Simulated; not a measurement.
**Preparing SiO2 (P3_121) as a host crystal**

Aim: the runs on the perfect crystal SiO2 (P3_121) that a defect calculation needs first.

Main program and level: unnamed code; plane-wave PAW DFT, r2SCAN; single point of the host's primitive cell on a dense mesh; PAW set soft_1, in the first sound run; inputs show where later runs differ.

## 1. Starting point

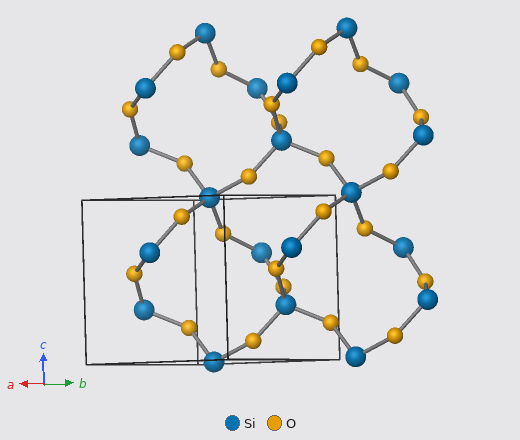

The starting structure, seen from a free direction (silicon blue, oxygen orange). 1×2×2 cells are drawn. Some periodic images of atoms are drawn too.

## 2. Primitive cell on a dense mesh

A dense mesh gives the host's converged energy, against which the supercell's sampling is tested.

dense/input.yaml

```yaml
crystal:
  lattice:
    - [4.8472855362, 0.0, 0.0]
    - [-2.4236427681, 4.1978724137, 0.0]
    - [0.0, 0.0, 5.3352867415]
  atoms:
    - { symbol: Si, position: [0.5310287163, 0.5310287163, 0.0] }
    - { symbol: Si, position: [0.0, 0.4689712837, 0.6666666667] }
    - { symbol: Si, position: [0.4689712837, 0.0, 0.3333333333] }
    - { symbol: O, position: [0.2690380509, 0.413212997, 0.7845842363] }
    - { symbol: O, position: [0.586787003, 0.8558250538, 0.1179175696] }
    - { symbol: O, position: [0.1441749462, 0.7309619491, 0.4512509029] }
    - { symbol: O, position: [0.413212997, 0.2690380509, 0.2154157637] }
    - { symbol: O, position: [0.7309619491, 0.1441749462, 0.5487490971] }
    - { symbol: O, position: [0.8558250538, 0.586787003, 0.8820824304] }
basis:
  ecutwfc: 500
  xc_grid: 2
hamiltonian:
  xc: r2scan
  pseudopotentials: { kind: paw, paw: { folder: soft_1 } }
kpoints:
  mp_grid: { grid: [7, 7, 5] }
scf:
  occupations: { method: fermi_dirac, width: 0.01 }
  max_iter: 80
```

Command:

```
$ dft run input.yaml --threads 4 --pin off --max-ram 7536MiB --backend cpu --events-out ev --progress --plain --runs-dir out
```

Numbers of over 12 decimals in the logs are rounded to 6 here.

The log of the run:

```text
Engine: dft, aarch64-unknown-linux-gnu
Pseudopotentials: kind: paw
Pseudopotential: Si, paw, valence charge 4, recommended cutoff 500 eV (meta_gga), soft_1/Si.paw
Pseudopotential: O, paw, valence charge 6, recommended cutoff 500 eV (meta_gga), soft_1/O.paw
Functional definition: r2SCAN
  parameter k0 = 0.174
  parameter k1 = 0.065
  parameter a1 = 4.9479
  exchange = r2scan_x(k0 = k0, k1 = k1, a1 = a1)
  correlation = r2scan_c
Crystal: 9 atoms, lattice volume = 108.564 Å³
Basis set: ecut = 500 eV, 2749 PW (Γ), exchange–correlation on 72×72×80 points (8 copies of the dense FFT grid, shifted against one another)
Bands: 33, of which v1, the nominal top of the filled ones, is band 24 counted from 1 (23 counted from 0)
Symmetry: 6 space group operations
Space group: P3121 (ITA 152), of the structure as read, at distance tolerance 4.8e-5 Å
k-points: 32 of 245 (time reversal used)
Non-local potential: Si, projectors of the file, l = 0: 2, l = 1: 2, l = 2: 1
Non-local potential: O, projectors of the file, l = 0: 2, l = 1: 2, l = 2: 1
PAW form: soft (Blöchl's): semilocal exchange-correlation on the pseudo side does not see the compensation charge
PAW frozen core: Si, regenerated for the run's functional (the file was generated under x = pbe(κ = 0.804, μ = 0.219515), c = pbe(β = 0.066725))
PAW frozen core: O, regenerated for the run's functional (the file was generated under x = pbe(κ = 0.804, μ = 0.219515), c = pbe(β = 0.066725))
PAW one-centre angular grid: Si, 302 points (default); XC on 160 Gauss nodes
PAW one-centre angular grid: O, 302 points (default); XC on 160 Gauss nodes
Initial density: superposition of atomic densities (chi_scale 0.1, normalization cell, long waves kept (reshape's long-wave potential 0.01 eV rms))
Initial wavefunctions: pseudopotential atomic-orbital guess
Functional: x = r2scan, c = r2scan; τ floored in thin density (d = 2e-4 eV/Å³)
SCF iter   1: F=—  HF=-5344.091858 eV  |F-HF|=—  |Δ(HF+E_count)|=         —  Δρ=1.39e-1  dr2=1.86e1  dr2_τ=2.23e0  ethr=3.10e-3  ⟨swp⟩=7.3  Hψ=5569  notcnv=0
preconditioner: auto → Resta (q_TF=auto, 2.381 Å⁻¹)  ε∞=2.6  [insulator: Δε(μ)=8.243 eV  Ē_g=19.797 eV  σ=0.010 eV  W_gap=1.00  n_scr=22 (ndim 8)  ℏωp=24.7 eV  f_vac=0.000  D(μ)=0.00/eV (n_scr^D=0)  ε∞_Penn≈2.6]
SCF iter   2: F=—  HF=-5339.707435 eV  |F-HF|=—  |Δ(HF+E_count)|=    4.38e0  Δρ=4.52e-2  dr2=1.13e0  dr2_τ=3.71e-1  ethr=3.10e-3  ⟨swp⟩=3.6  Hψ=2679  notcnv=0  defer=81
SCF iter   3: F=—  HF=-5340.095182 eV  |F-HF|=—  |Δ(HF+E_count)|=   3.88e-1  Δρ=2.23e-2  dr2=2.90e-1  dr2_τ=2.16e-2  ethr=2.35e-3  ⟨swp⟩=3.0  Hψ=1295  notcnv=0  defer=49
automatic band count: iteration 3 solves 32 bands in place of 33: the levels show a gap, and the empty bands left out lie too high to hold charge; the band table lists the bands solved (type scf.n_extra_bands for more)
SCF iter   4: F=—  HF=-5340.147223 eV  |F-HF|=—  |Δ(HF+E_count)|=   5.20e-2  Δρ=1.68e-3  dr2=1.74e-3  dr2_τ=2.75e-4  ethr=6.05e-4  ⟨swp⟩=4.0  Hψ=2141  notcnv=0  defer=49
SCF iter   5: F=—  HF=-5340.148718 eV  |F-HF|=—  |Δ(HF+E_count)|=   1.50e-3  Δρ=2.33e-4  dr2=6.60e-5  dr2_τ=8.13e-6  ethr=3.62e-6  ⟨swp⟩=3.2  Hψ=2055  notcnv=0  defer=62
SCF iter   6: F=—  HF=-5340.148787 eV  |F-HF|=—  |Δ(HF+E_count)|=   6.90e-5  Δρ=5.50e-5  dr2=2.58e-6  dr2_τ=3.59e-7  ethr=1.38e-7  ⟨swp⟩=2.2  Hψ=1762  notcnv=0  defer=62
SCF iter   7: F=-5340.148789 eV  HF=-5340.148789 eV  |F-HF|=3.56e-8  |Δ(HF+E_count)|=   2.27e-6  Δρ=7.00e-6  dr2=5.39e-8  dr2_τ=5.28e-9  ethr=2.26e-10  ⟨swp⟩=2.7  Hψ=3370  notcnv=0
SCF 1 converged in 7 iterations: F = -5340.148789 eV  dr2 = 5.39e-8
  greatest PAW one-centre occupation: 0.871 electrons in one spin orbital (limit 2), on the O atom at site 8 (counted from 0), in its partial waves of l = 0
SCF converged after 7 iterations
Free energy (F): -5340.148789 eV
Harris-Foulkes:  -5340.148789 eV  (|F-HF|=3.56e-8)
Internal energy: -5340.148789 eV  (E = F + TS)
E sigma→0 (E₀):  -5340.148789 eV
Fermi energy:    5.882405 eV
--- Per-component energies (eV) ---
  E_band       = -228.689121
  E_kinetic    = 1184.479735
  E_local      = -2898.689913  (includes V_loc(G=0)·N_el)
  E_nonlocal   = 377.132733
  E_hartree    = 1063.712434
  E_xc         = -592.876812
  E_vxc        = -781.276573  (∫ρ·V_xc dr)
  E_paw        = -2552.617583  (= ΣΔE_a)
  E_vpaw       = -286.373410  (= ΣTr[D̂ρ^β])
  E_aug_tail   = 0.001700  (compensation charges beyond the density's cutoff)
  E_vtau       = 48.617554  (kinetic-family band-sum trace: ∫τ·v_τ [+ j·A + Jᵃ·Aᵃ] dr)
  E_ewald      = -1920.870136
  E_core_change = -0.420946  (= ΣΔE_core)
  E_smearing   = -0.000000  (= −TS)
  E_closure    = 0.000000  (closes the sum)
  Σ components = -5340.148789   (vs F -5340.148789, Δ=0.00e0)
```

Wall time 6 s (4 threads of Arm Neoverse V1, shared host); peak memory 0.42 GiB.

In the SCF lines HF is the Harris–Foulkes energy and dr2 the Hartree energy of the density residual, in eV; the loop may stop once dr2 is under the threshold and the program's other checks hold. Hψ counts applications of the Hamiltonian.

## 3. Self-consistent run

This step: plane-wave PAW DFT, r2SCAN; single point of the defect-free supercell, a test of its k-points; PAW set soft_1.

System of this step: SiO2 (P3_121). The cell holds 72 atoms: 24 Si and 48 O. Cell: a = 9.695 Å, b = 9.695 Å, c = 10.671 Å, α = 90.0°, β = 90.0°, γ = 120.0°.

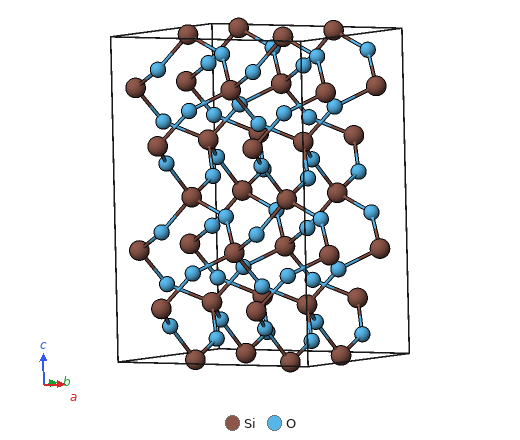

The cell of this step (silicon brown, oxygen blue). Some periodic images of atoms are drawn too.

pristine.sampling/input.yaml

```yaml
crystal:
  lattice:
    - [9.6945710723, 0.0, 0.0]
    - [-4.8472855362, 8.3957448274, 0.0]
    - [0.0, 0.0, 10.670573483]
  atoms:
    - { symbol: Si, position: [0.2655143582, 0.2655143582, 0.0] }
    - { symbol: Si, position: [0.0, 0.2344856418, 0.3333333334] }
    - { symbol: Si, position: [0.2344856418, 0.0, 0.1666666666] }
    - { symbol: O, position: [0.1345190254, 0.2066064985, 0.3922921182] }
    - { symbol: O, position: [0.2933935015, 0.4279125269, 0.0589587848] }
    - { symbol: O, position: [0.0720874731, 0.3654809746, 0.2256254514] }
    - { symbol: O, position: [0.2066064985, 0.1345190254, 0.1077078818] }
    - { symbol: O, position: [0.3654809746, 0.0720874731, 0.2743745486] }
    - { symbol: O, position: [0.4279125269, 0.2933935015, 0.4410412152] }
    - { symbol: Si, position: [0.2655143582, 0.2655143582, 0.5] }
    - { symbol: Si, position: [0.0, 0.2344856418, 0.8333333333] }
    - { symbol: Si, position: [0.2344856418, 0.0, 0.6666666666] }
    - { symbol: O, position: [0.1345190254, 0.2066064985, 0.8922921182] }
    - { symbol: O, position: [0.2933935015, 0.4279125269, 0.5589587848] }
    - { symbol: O, position: [0.0720874731, 0.3654809746, 0.7256254514] }
    - { symbol: O, position: [0.2066064985, 0.1345190254, 0.6077078818] }
    - { symbol: O, position: [0.3654809746, 0.0720874731, 0.7743745486] }
    - { symbol: O, position: [0.4279125269, 0.2933935015, 0.9410412152] }
    - { symbol: Si, position: [0.2655143582, 0.7655143582, 0.0] }
    - { symbol: Si, position: [0.0, 0.7344856418, 0.3333333334] }
    - { symbol: Si, position: [0.2344856418, 0.5, 0.1666666666] }
    - { symbol: O, position: [0.1345190254, 0.7066064985, 0.3922921182] }
    - { symbol: O, position: [0.2933935015, 0.9279125269, 0.0589587848] }
    - { symbol: O, position: [0.0720874731, 0.8654809746, 0.2256254514] }
    - { symbol: O, position: [0.2066064985, 0.6345190254, 0.1077078818] }
    - { symbol: O, position: [0.3654809746, 0.5720874731, 0.2743745486] }
    - { symbol: O, position: [0.4279125269, 0.7933935015, 0.4410412152] }
    - { symbol: Si, position: [0.2655143582, 0.7655143582, 0.5] }
    - { symbol: Si, position: [0.0, 0.7344856418, 0.8333333333] }
    - { symbol: Si, position: [0.2344856418, 0.5, 0.6666666666] }
    - { symbol: O, position: [0.1345190254, 0.7066064985, 0.8922921182] }
    - { symbol: O, position: [0.2933935015, 0.9279125269, 0.5589587848] }
    - { symbol: O, position: [0.0720874731, 0.8654809746, 0.7256254514] }
    - { symbol: O, position: [0.2066064985, 0.6345190254, 0.6077078818] }
    - { symbol: O, position: [0.3654809746, 0.5720874731, 0.7743745486] }
    - { symbol: O, position: [0.4279125269, 0.7933935015, 0.9410412152] }
    - { symbol: Si, position: [0.7655143582, 0.2655143582, 0.0] }
    - { symbol: Si, position: [0.5, 0.2344856418, 0.3333333334] }
    - { symbol: Si, position: [0.7344856418, 0.0, 0.1666666666] }
    - { symbol: O, position: [0.6345190254, 0.2066064985, 0.3922921182] }
    - { symbol: O, position: [0.7933935015, 0.4279125269, 0.0589587848] }
    - { symbol: O, position: [0.5720874731, 0.3654809746, 0.2256254514] }
    - { symbol: O, position: [0.7066064985, 0.1345190254, 0.1077078818] }
    - { symbol: O, position: [0.8654809746, 0.0720874731, 0.2743745486] }
    - { symbol: O, position: [0.9279125269, 0.2933935015, 0.4410412152] }
    - { symbol: Si, position: [0.7655143582, 0.2655143582, 0.5] }
    - { symbol: Si, position: [0.5, 0.2344856418, 0.8333333333] }
    - { symbol: Si, position: [0.7344856418, 0.0, 0.6666666666] }
    - { symbol: O, position: [0.6345190254, 0.2066064985, 0.8922921182] }
    - { symbol: O, position: [0.7933935015, 0.4279125269, 0.5589587848] }
    - { symbol: O, position: [0.5720874731, 0.3654809746, 0.7256254514] }
    - { symbol: O, position: [0.7066064985, 0.1345190254, 0.6077078818] }
    - { symbol: O, position: [0.8654809746, 0.0720874731, 0.7743745486] }
    - { symbol: O, position: [0.9279125269, 0.2933935015, 0.9410412152] }
    - { symbol: Si, position: [0.7655143582, 0.7655143582, 0.0] }
    - { symbol: Si, position: [0.5, 0.7344856418, 0.3333333334] }
    - { symbol: Si, position: [0.7344856418, 0.5, 0.1666666666] }
    - { symbol: O, position: [0.6345190254, 0.7066064985, 0.3922921182] }
    - { symbol: O, position: [0.7933935015, 0.9279125269, 0.0589587848] }
    - { symbol: O, position: [0.5720874731, 0.8654809746, 0.2256254514] }
    - { symbol: O, position: [0.7066064985, 0.6345190254, 0.1077078818] }
    - { symbol: O, position: [0.8654809746, 0.5720874731, 0.2743745486] }
    - { symbol: O, position: [0.9279125269, 0.7933935015, 0.4410412152] }
    - { symbol: Si, position: [0.7655143582, 0.7655143582, 0.5] }
    - { symbol: Si, position: [0.5, 0.7344856418, 0.8333333333] }
    - { symbol: Si, position: [0.7344856418, 0.5, 0.6666666666] }
    - { symbol: O, position: [0.6345190254, 0.7066064985, 0.8922921182] }
    - { symbol: O, position: [0.7933935015, 0.9279125269, 0.5589587848] }
    - { symbol: O, position: [0.5720874731, 0.8654809746, 0.7256254514] }
    - { symbol: O, position: [0.7066064985, 0.6345190254, 0.6077078818] }
    - { symbol: O, position: [0.8654809746, 0.5720874731, 0.7743745486] }
    - { symbol: O, position: [0.9279125269, 0.7933935015, 0.9410412152] }
basis:
  ecutwfc: 500
  xc_grid: 2
hamiltonian:
  xc: r2scan
  pseudopotentials: { kind: paw, paw: { folder: soft_1 } }
kpoints:
  mp_grid: { grid: [1, 1, 1], shift: [0.25, 0.25, 0.25] }
scf:
  occupations: { method: fermi_dirac, width: 0.01 }
  max_iter: 80
```

The log of the run:

```text
[...]
Crystal: 72 atoms, lattice volume = 868.512 Å³
Basis set: ecut = 500 eV, 22125 PW (Γ), exchange–correlation on 144×144×160 points (8 copies of the dense FFT grid, shifted against one another)
Bands: 264, of which v1, the nominal top of the filled ones, is band 192 counted from 1 (191 counted from 0)
Symmetry: 8 space group operations
k-points: 1
[...]
SCF iter   1: F=—  HF=-42752.746608 eV  |F-HF|=—  |Δ(HF+E_count)|=         —  Δρ=1.38e-1  dr2=1.48e2  dr2_τ=1.78e1  ethr=3.10e-3  ⟨swp⟩=6.0  Hψ=1181  notcnv=0  defer=23
[...]
SCF iter   9: F=-42721.201226 eV  HF=-42721.201226 eV  |F-HF|=3.51e-8  |Δ(HF+E_count)|=   2.83e-9  Δρ=3.85e-6  dr2=8.98e-8  dr2_τ=3.19e-9  ethr=2.26e-10  ⟨swp⟩=3.0  Hψ=562  notcnv=0
SCF 1 converged in 9 iterations: F = -42721.201226 eV  dr2 = 8.98e-8
[...]
SCF converged after 9 iterations
Free energy (F): -42721.201226 eV
[...]
Internal energy: -42721.201226 eV  (E = F + TS)
E sigma→0 (E₀):  -42721.201226 eV
Fermi energy:    6.272283 eV
[...]
```

Run time: 16 s. Hardware: 4 threads; peak memory 1.9 GiB.

This step gave:

* energy over dense mesh: -1.52e-4 eV/atom

[end of part 1 of 3]

[Logs are printed without paths, hosts, clocks, repeated set-up lines and the standing remarks that a program may print on its own settings, such as how far it seeks lower states.]

[Hosts, paths, dates, database ids (printed as entryN), source tags and the programs' standing remarks are cut or masked in the printed files.]

[Runs of the host that timed out are not shown.]

[For some hosts the program warned that the k-mesh of the response run may be too coarse for force constants and the static dielectric constant; such warnings are not always shown.]
